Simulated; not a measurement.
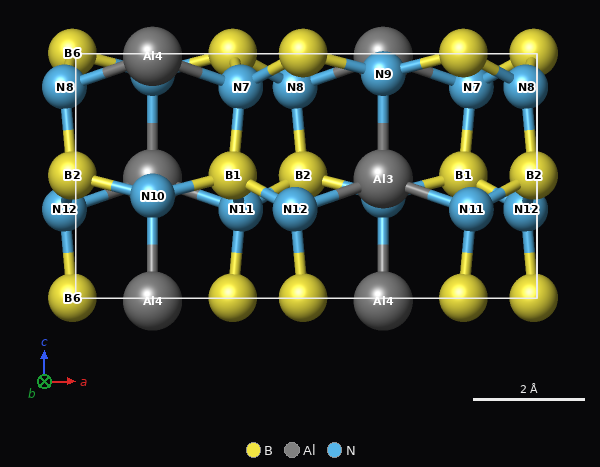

Figure 1. The structure as given in the input (ball-and-stick view of the cell 2 times as large as that of the calculation, set on its symmetry axes, along the b axis; atoms are numbered from 1 in the order of the input). Near neighbours in the crystal (not all of them lie inside the picture): B has 4 N at 1.58 to 1.61 Å; Al has 4 N at 1.88 to 1.90 Å; N has 1 Al at 1.88 Å and 3 B at 1.58 to 1.60 Å; N has 2 Al at 1.90 Å and 2 B at 1.61 Å.

# AlB$_{2}$N$_{3}$: single-point calculation

- system: AlB$_{2}$N$_{3}$ (Cmc2₁, 12 atoms in the cell)
- method: DFT PBE, scalar-relativistic, plane waves, PAW, no spin polarisation

The structure derives from a Materials Project entry. It belongs to a series of runs on one base structure; here: band edges sought over the zone. Figures and captions count atoms from 1; the log counts them from 0 in places.

**Input**
```yaml
crystal:
  lattice:
    - [0.0, 0.0, -4.4104120891]
    - [-4.1353647645, -2.38755396, 0.0]
    - [-0.0108715477, 4.7939379929, 0.0]
  atoms:
    - { symbol: B, position: [0.497385576, 0.318695702, 0.3190337678] }
    - { symbol: B, position: [0.497385576, 0.6663286009, 1.0142995655] }
    - { symbol: Al, position: [0.5109966855, 1.0133000215, 0.6666666667] }
    - { symbol: Al, position: [0.0109966855, 0.6533666451, 0.6666666667] }
    - { symbol: B, position: [-0.002614424, 1.0003380658, 0.3190337678] }
    - { symbol: B, position: [-0.002614424, 0.3479709647, 1.0142995655] }
    - { symbol: "N", position: [0.1361940252, 0.2874109968, 0.2845274124] }
    - { symbol: "N", position: [0.1361940252, 0.6695502511, 1.048805921] }
    - { symbol: "N", position: [0.0818441121, 1.045122419, 0.6666666667] }
    - { symbol: "N", position: [0.5818441121, 0.6215442477, 0.6666666667] }
    - { symbol: "N", position: [0.6361940252, 0.9971164155, 0.2845274124] }
    - { symbol: "N", position: [0.6361940252, 0.3792556698, 1.048805921] }
basis:
  ecutwfc: 420
kpoints:
  mp_grid: { grid: [6, 6, 6] }
  band_path: { path: [VBM, CBM], npoints: 2 }
hamiltonian:
  xc: pbe
scf:
  occupations: { method: gaussian, width: 0.02 }
output:
  forces: true
  stress: true
  eigenvalues: true
checkpoint:
  read: start.run
  write: ck
  compress: false
  write_wavefunctions: false
  write_every: 100000
```

Machine: 2 threads of Intel Xeon @ 2.50GHz (Skylake/Cascade Lake), 32 GiB of memory available, shared host.

Launched with:
```bash
dft run input.yaml --threads 2 --pin off --max-ram 5120MiB --backend cpu --events-out ev --progress --plain --runs-dir out
```

**Output**
```
Engine: dft, x86_64-unknown-linux-gnu
Pseudopotentials: kind: paw
Pseudopotential: B, paw, valence charge 3, recommended cutoff 420 eV (normal), B.paw
Pseudopotential: Al, paw, valence charge 3, recommended cutoff 420 eV (normal), Al.paw
Pseudopotential: N, paw, valence charge 5, recommended cutoff 420 eV (normal), N.paw
Functional definition: PBE
  parameter kappa = 0.804
  parameter beta = 0.06672455060314922
  exchange = pbe_x(kappa = kappa, mu = beta*pi^2/3)
  correlation = pbe_c(beta = beta)
Crystal: 12 atoms, lattice volume = 87.549 Å³
Basis set: ecut = 420 eV, 1705 PW (Γ), exchange–correlation on 60×64×72 points (8 copies of the dense FFT grid, shifted against one another)
Bands: 36, of which v1, the nominal top of the filled ones, is band 24 counted from 1 (23 counted from 0)
Symmetry: 4 space group operations
Space group: Cmc21 (ITA 36), of the structure as read, at distance tolerance 4.4e-5 Å
k-points: 52 of 216 (time reversal used)
Non-local potential: B, projectors of the file, l = 0: 2, l = 1: 2, l = 2: 1
Non-local potential: Al, projectors of the file, l = 0: 2, l = 1: 2, l = 2: 1
Non-local potential: N, projectors of the file, l = 0: 2, l = 1: 2, l = 2: 1
PAW form: soft (Blöchl's): semilocal exchange-correlation on the pseudo side does not see the compensation charge
PAW one-centre angular grid: B, 110 points (default); XC on 64 Gauss nodes
PAW one-centre angular grid: Al, 110 points (default); XC on 64 Gauss nodes
PAW one-centre angular grid: N, 110 points (default); XC on 64 Gauss nodes
Initial density: read from a saved state, or passed on in memory by an earlier SCF of this step, an earlier step, the calling program or the single point that the run made first
Initial wavefunctions: pseudopotential atomic-orbital guess
Functional: x = pbe(κ = 0.804, μ = 0.2195149727645171), c = pbe(β = 0.06672455060314922)
iter 1 solved again at ethr=4.35e-8 eV; its pass at ethr=3.10e-3 eV (dr2=2.09e-5 eV) is discarded
SCF iter   1: F=—  HF=-4015.618431 eV  |F-HF|=—  |Δ(HF+E_count)|=         —  Δρ=6.22e-7  dr2=2.73e-10  ethr=4.35e-8  ⟨swp⟩=3.9  Hψ=14782  notcnv=0
eigensolver tolerance schedule: the retry pair's looser diagonalisation over-reported the residual by 76368.75 of it (diagonalisation noise at an unbounded share of the residual, at the tolerance the schedule requests for it); recorded, not acted on — ethr = c·dr2/N_el stays at c = 1.0e-1
preconditioner: auto → Resta (q_TF=auto, 2.468 Å⁻¹)  ε∞=4.1  [insulator: Δε(μ)=4.980 eV  Ē_g=15.616 eV  σ=0.020 eV  W_gap=1.00  n_scr=20 (ndim 8)  ℏωp=27.5 eV  f_vac=0.000  D(μ)=0.00/eV (n_scr^D=0)  ε∞_Penn≈4.1]
SCF iter   2: F=-4015.618431 eV  HF=-4015.618431 eV  |F-HF|=1.05e-11  |Δ(HF+E_count)|=   3.01e-7  Δρ=3.36e-7  dr2=7.74e-11  ethr=1.00e-12  ⟨swp⟩=7.2  Hψ=6576  notcnv=0
SCF 1 converged in 2 iterations: F = -4015.618431 eV  dr2 = 7.74e-11
  greatest PAW one-centre occupation: 0.786 electrons in one spin orbital (limit 2), on the N atom at site 9 (counted from 0), in its partial waves of l = 0
NSCF: frozen V_eff on 52 k-points
NSCF: frozen V_eff on 52 k-points
NSCF: frozen V_eff on 30 k-points
NSCF: frozen V_eff on 18 k-points
NSCF: frozen V_eff on 14 k-points
NSCF: frozen V_eff on 7 k-points
NSCF: frozen V_eff on 5 k-points
NSCF: frozen V_eff on 5 k-points
NSCF: frozen V_eff on 3 k-points
SCF converged after 2 iterations
Free energy (F): -4015.618431 eV
Harris-Foulkes:  -4015.618431 eV  (|F-HF|=1.05e-11)
Internal energy: -4015.618431 eV  (E = F + TS)
E sigma→0 (E₀):  -4015.618431 eV
Fermi energy:    12.254235 eV
--- Per-component energies (eV) ---
  E_band       = 135.374056
  E_kinetic    = 1054.641244
  E_local      = -1240.812279  (includes V_loc(G=0)·N_el)
  E_nonlocal   = 336.446116
  E_hartree    = 399.993714
  E_xc         = -576.221632
  E_vxc        = -679.269062  (∫ρ·V_xc dr)
  E_paw        = -2015.517054  (= ΣΔE_a)
  E_vpaw       = -135.620107  (= ΣTr[D̂ρ^β])
  E_aug_tail   = 0.000611  (compensation charges beyond the density's cutoff)
  E_ewald      = -1974.149151
  E_smearing   = -0.000000  (= −TS)
  E_closure    = 0.000000  (closes the sum)
  Σ components = -4015.618431   (vs F -4015.618431, Δ=0.00e0)
--- Forces (eV/Å), atoms counted from 1 ---
  atom   1  B     -0.00027202     0.00007805     0.00038015
  atom   2  B     -0.00006842    -0.00027460     0.00038015
  atom   3  Al    -0.00021862    -0.00012622    -0.00137934
  atom   4  Al     0.00021862     0.00012622    -0.00137934
  atom   5  B      0.00006842     0.00027460     0.00038015
  atom   6  B      0.00027202    -0.00007805     0.00038015
  atom   7  N      0.00094677    -0.00145338    -0.00007578
  atom   8  N     -0.00078528     0.00154662    -0.00007578
  atom   9  N     -0.00171063    -0.00098764     0.00080408
  atom  10  N      0.00171063     0.00098764     0.00080408
  atom  11  N      0.00078528    -0.00154662    -0.00007578
  atom  12  N     -0.00094677     0.00145338    -0.00007578
  max |Σ_I F_I| component: 6.70e-5 eV/Å
--- Stress (GPa, compression-positive) ---
       -0.011333       0.005313       0.000000
        0.005313      -0.017467      -0.000000
       -0.000000      -0.000000       0.042320
  P = ⅓ Tr σ = 0.0045 GPa (0.045 kbar)
--- Band table (eV; the first three rows and the last of 52) ---
  k-point 0: bands = ["-8.7380", "-5.1992", "-4.6846", "-4.6316", "-4.2909", "-4.2354", "0.6665", "1.8126", "2.2654", "2.2684", "2.4939", "4.6157", "4.9356", "5.4006", "5.4842", "5.5209", "5.7288", "6.4426", "6.4582", "8.1537", "8.2568", "9.6823", "9.7376", "9.7645", "14.7440", "15.2426", "16.2994", "17.2619", "17.9624", "18.7246", "19.3703", "20.0462", "20.7105", "20.8131", "21.2053", "21.3128"]
  k-point 1: bands = ["-8.5863", "-5.1944", "-5.1845", "-4.8400", "-4.1888", "-4.0410", "0.7284", "2.1135", "2.3083", "2.3126", "2.9185", "4.1414", "4.6388", "4.6677", "5.8819", "5.9650", "6.2310", "6.6898", "6.9968", "7.7432", "8.0324", "9.0825", "9.5508", "9.6382", "15.1083", "15.5372", "16.1220", "17.8518", "18.1200", "18.8107", "19.2160", "19.5755", "20.3934", "20.5038", "21.0249", "21.0878"]
  k-point 2: bands = ["-8.1691", "-6.0788", "-5.3710", "-4.7340", "-4.2344", "-3.9091", "0.9160", "1.8771", "2.6111", "3.3424", "3.4134", "3.9953", "4.0296", "4.3718", "6.2371", "6.3281", "6.6147", "6.7792", "6.8801", "7.6215", "7.9700", "8.3390", "9.2411", "9.2889", "15.6570", "16.0593", "16.5541", "17.4794", "18.1705", "18.6978", "18.7619", "19.3590", "19.9469", "20.3791", "20.3839", "20.7281"]
  k-point 51: bands = ["-6.5018", "-6.5018", "-5.7857", "-5.7857", "-4.6282", "-4.6282", "1.7451", "1.7451", "2.9317", "2.9317", "4.1487", "4.1487", "5.5024", "5.5024", "6.0797", "6.0797", "6.4082", "6.4082", "7.5463", "7.5463", "8.0556", "8.0556", "8.5123", "8.5123", "15.6532", "15.6532", "16.7207", "16.7207", "17.8745", "17.8745", "19.2894", "19.2894", "19.7701", "19.7701", "20.5999", "20.5999"]
```

**Summary**

- outcome: converged
- space group (tolerance 0.01 Å): Cmc2₁ (36)
- electrons treated: 48
- free energy: −4015.6184 eV
- Fermi energy: 12.254 eV
- gap on the k-point mesh: 4.98 eV
- gap on the band path: 4.98 eV
- pressure: 0.00 GPa
- largest force (length of the vector): 0.002 eV/Å
- wall time: 22 s (CPU time 43 s)
- peak memory: 0.46 GiB
